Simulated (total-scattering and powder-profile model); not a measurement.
# The size of a EuAs₃ particle from small-angle scattering

A sphere 2.4 nm across, with 312 atoms, was cut from crystalline EuAs₃, and its scattering of neutrons was summed over all pairs of atoms. It lies in vacuum.

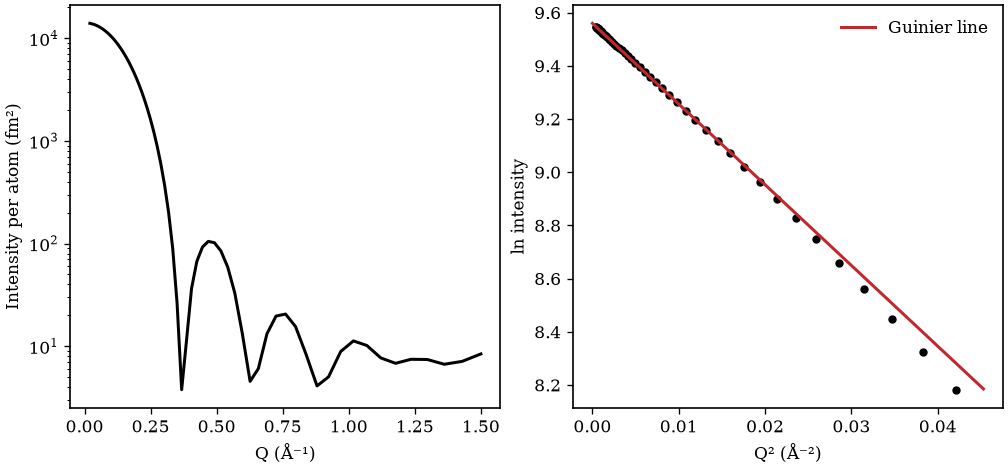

At small Q the intensity follows exp(−Q²R_g²/3). The slope of ln I against Q² is −30.4 Å², so R_g = √(3 × 30.4) = 9.5 Å; the atoms' positions give 9.4 Å. For a smooth sphere R_g = √(3/5) R, 9.3 Å for the radius of 12 Å. The first minimum, at 0.37 Å⁻¹, tells the size too: a sphere has it where QR = 4.49, so R = 12.1 Å.

Unless a measurement is named, the values are calculated.
